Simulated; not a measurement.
BaTe: single-point calculation

BaTe (2 atoms in the cell), computed with DFT PBE, scalar-relativistic, plane waves, PAW, no spin polarisation.

The structure derives from an entry of the Crystallography Open Database. It belongs to a series of runs on one base structure; here: a random strain and shift of atoms, as far as a chosen symmetry allows.

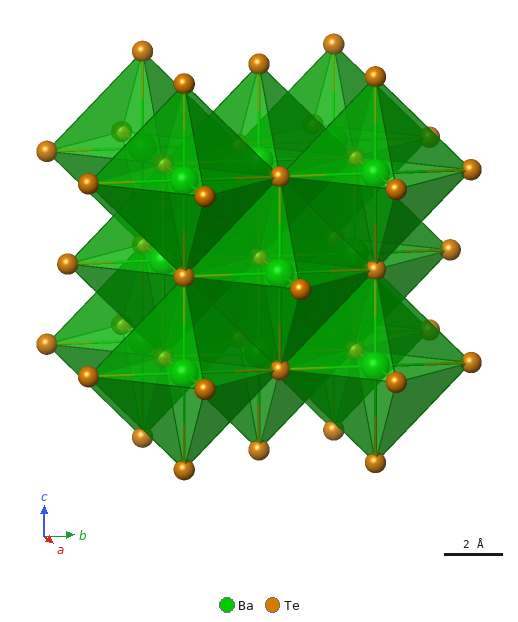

The input geometry (polyhedral view of the cell 4 times as large as that of the calculation, set on its symmetry axes, seen slightly off an axis; polyhedra are completed across the faces of the cell).

**Input file**
```yaml
crystal:
  lattice:
    - [0.0, 3.431142, 3.431142]
    - [3.431142, 0.0, 3.431142]
    - [3.431142, 3.431142, 0.0]
  atoms:
    - { symbol: Ba, position: [0.0, 0.0, 0.0] }
    - { symbol: Te, position: [0.5, 0.5, 0.5] }
basis:
  ecutwfc: 420
kpoints:
  mp_grid: { grid: [8, 8, 8] }
hamiltonian:
  xc: pbe
scf:
  occupations: { method: gaussian, width: 0.02 }
output:
  forces: true
  stress: true
  eigenvalues: true
```

Command:
```bash
dft run input.yaml --threads 1 --pin off --max-ram 1331MiB --backend cpu --events-out ev --progress --plain --runs-dir out
```

**Log**
```
Engine: dft, aarch64-unknown-linux-gnu
Pseudopotentials: kind: paw
Pseudopotential: Ba, paw, valence charge 10, recommended cutoff 420 eV (normal), Ba.paw
Pseudopotential: Te, paw, valence charge 16, recommended cutoff 420 eV (normal), Te.paw
Functional definition: PBE
  parameter kappa = 0.804
  parameter beta = 0.06672455060314922
  exchange = pbe_x(kappa = kappa, mu = beta*pi^2/3)
  correlation = pbe_c(beta = beta)
Crystal: 2 atoms, lattice volume = 80.788 Å³
Basis set: ecut = 420 eV, 1591 PW (Γ), exchange–correlation on 72×72×72 points (8 copies of the dense FFT grid, shifted against one another)
Bands: 17, of which v1, the nominal top of the filled ones, is band 13 counted from 1 (12 counted from 0)
Symmetry: 48 space group operations
Space group: Fm-3m (ITA 225), of the structure as read, at distance tolerance 4.3e-5 Å
k-points: 29 of 512
Non-local potential: Ba, projectors of the file, l = 0: 3, l = 1: 2, l = 2: 2, l = 3: 2
Non-local potential: Te, projectors of the file, l = 0: 2, l = 1: 2, l = 2: 2, l = 3: 2
PAW form: soft (Blöchl's): semilocal exchange-correlation on the pseudo side does not see the compensation charge
PAW one-centre angular grid: Ba, 194 points (default); XC on 64 Gauss nodes
PAW one-centre angular grid: Te, 590 points (default); XC on 64 Gauss nodes
Initial density: superposition of atomic densities (neutral atoms: chi_scale 0, normalization atom), corrected by the library's trained network
Initial wavefunctions: pseudopotential atomic-orbital guess
Functional: x = pbe(κ = 0.804, μ = 0.2195149727645171), c = pbe(β = 0.06672455060314922)
SCF iter   1: F=—  HF=-12933.074832 eV  |F-HF|=—  |Δ(HF+E_count)|=         —  Δρ=7.69e-4  dr2=1.25e-3  ethr=1.77e-3  ⟨swp⟩=9.9  Hψ=3305  notcnv=0
preconditioner: auto → none  [insulator: Δε(μ)=1.446 eV  Ē_g=11.291 eV  σ=0.020 eV  W_gap=1.00  n_scr=14 (ndim 8)  ℏωp=15.5 eV  f_vac=0.006  D(μ)=0.00/eV (n_scr^D=0)  ε∞_Penn≈2.9]
SCF iter   2: F=—  HF=-12933.073994 eV  |F-HF|=—  |Δ(HF+E_count)|=   8.37e-4  Δρ=2.08e-4  dr2=3.07e-5  ethr=4.79e-6  ⟨swp⟩=2.7  Hψ=1245  notcnv=0
SCF iter   3: F=—  HF=-12933.074034 eV  |F-HF|=—  |Δ(HF+E_count)|=   3.94e-5  Δρ=8.88e-5  dr2=3.99e-6  ethr=1.18e-7  ⟨swp⟩=2.1  Hψ=782  notcnv=0
SCF iter   4: F=—  HF=-12933.074046 eV  |F-HF|=—  |Δ(HF+E_count)|=   1.20e-5  Δρ=1.58e-5  dr2=1.02e-7  ethr=1.53e-8  ⟨swp⟩=2.0  Hψ=708  notcnv=0
iter 5 did not close the SCF: its close was put off for the readings that it lacked (scf_convergence_deferred on its scf_iter line)
SCF iter   5: F=-12933.074046 eV  HF=-12933.074046 eV  |F-HF|=1.98e-9  |Δ(HF+E_count)|=   4.07e-7  Δρ=1.65e-6  dr2=1.86e-9  ethr=3.93e-10  ⟨swp⟩=2.0  Hψ=773  notcnv=0
SCF iter   6: F=-12933.074046 eV  HF=-12933.074046 eV  |F-HF|=1.60e-10  |Δ(HF+E_count)|=   2.48e-9  Δρ=3.29e-7  dr2=2.77e-11  ethr=7.17e-12  ⟨swp⟩=2.2  Hψ=1846  notcnv=0
SCF 1 converged in 6 iterations: F = -12933.074046 eV  dr2 = 2.77e-11
  greatest PAW one-centre occupation: 0.998 electrons in one spin orbital (limit 2), on the Te atom at site 1 (counted from 0), in its partial waves of l = 2
```

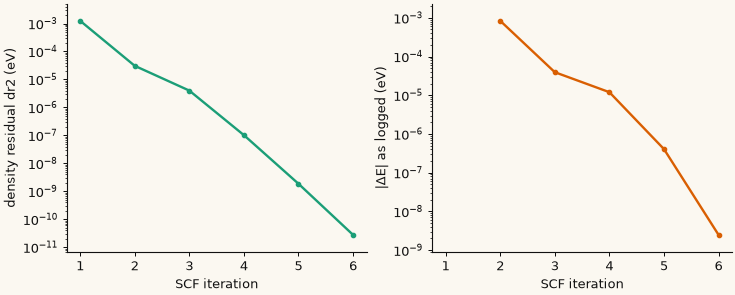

Convergence of the self-consistent field: density residual dr2 and size of the energy change against the SCF iteration. The residual falls at every step.

```
SCF converged after 6 iterations
Free energy (F): -12933.074046 eV
Harris-Foulkes:  -12933.074046 eV  (|F-HF|=1.60e-10)
Internal energy: -12933.074046 eV  (E = F + TS)
E sigma→0 (E₀):  -12933.074046 eV
Fermi energy:    7.761023 eV
--- Per-component energies (eV) ---
  E_band       = -317.121754
  E_kinetic    = 351.236403
  E_local      = -1784.053729  (includes V_loc(G=0)·N_el)
  E_nonlocal   = -252.677739
  E_hartree    = 1013.601934
  E_xc         = -293.966920
  E_vxc        = -241.901217  (∫ρ·V_xc dr)
  E_paw        = -9888.851567  (= ΣΔE_a)
  E_vpaw       = -416.929182  (= ΣTr[D̂ρ^β])
  E_aug_tail   = -0.000196  (compensation charges beyond the density's cutoff)
  E_ewald      = -2078.362233
  E_smearing   = -0.000000  (= −TS)
  E_closure    = -0.000000  (closes the sum)
  Σ components = -12933.074046   (vs F -12933.074046, Δ=0.00e0)
--- Forces (eV/Å), atoms counted from 1 ---
  atom   1  Ba    -0.00000000     0.00000000     0.00000000
  atom   2  Te     0.00000000    -0.00000000     0.00000000
  max |Σ_I F_I| component: 4.19e-29 eV/Å
--- Stress (GPa, compression-positive) ---
        3.014997      -0.000000      -0.000000
        0.000000       3.014997       0.000000
       -0.000000      -0.000000       3.014997
  P = ⅓ Tr σ = 3.0150 GPa (30.150 kbar)
--- Band table (eV; the first three rows and the last of 29) ---
  k-point 0: bands = ["-27.9088", "-27.9088", "-27.8979", "-27.8979", "-27.8979", "-19.7176", "-4.8899", "-4.8899", "-4.8899", "-2.5914", "7.0247", "7.0247", "7.0247", "10.0027", "10.0027", "10.0027", "10.2576"]
  k-point 1: bands = ["-27.9088", "-27.9088", "-27.8979", "-27.8979", "-27.8979", "-19.7149", "-4.9937", "-4.8917", "-4.8917", "-2.4409", "6.5005", "6.7784", "6.7784", "10.0257", "10.2036", "10.2036", "10.9242"]
  k-point 2: bands = ["-27.9088", "-27.9088", "-27.8978", "-27.8978", "-27.8978", "-19.7083", "-5.2072", "-4.8958", "-4.8958", "-2.1077", "5.6168", "6.3219", "6.3219", "10.1848", "10.7419", "10.7419", "12.2180"]
  k-point 28: bands = ["-27.9091", "-27.9087", "-27.8978", "-27.8978", "-27.8975", "-19.6921", "-5.0988", "-5.0789", "-5.0789", "-2.0982", "5.6941", "6.1168", "6.1168", "10.5704", "10.5704", "12.1045", "12.4645"]
```

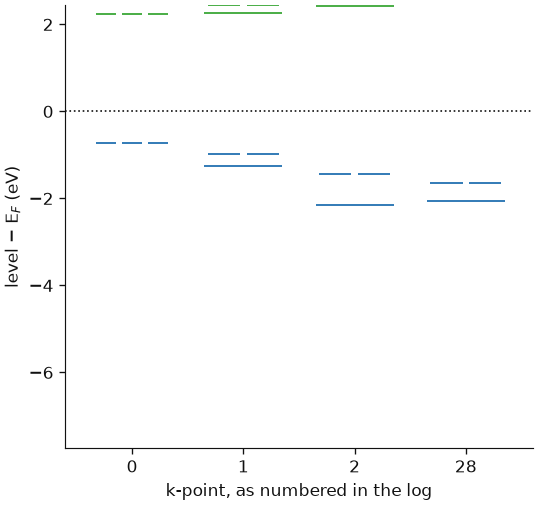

Kohn–Sham levels near the Fermi level (dotted) at the few k-points that the log prints; levels within 0.02 eV of each other stand side by side. Among these points the highest filled and lowest empty levels are 2.98 eV apart; the gap on the full mesh, 1.47 eV, has an edge at a point that isn't printed.

**Results in brief**

```tsv
quantity	value
outcome	converged
space group (tolerance 0.01 Å)	Fm-3m (225)
electrons treated	26
free energy	−12933.0740 eV
Fermi energy	7.761 eV
gap on the k-point mesh	1.47 eV
pressure	3.01 GPa
largest force (length of the vector)	under 0.001 eV/Å
hardware	1 thread of an Arm (aarch64) CPU, shared host
wall time	3.3 s
peak memory	0.36 GiB
```
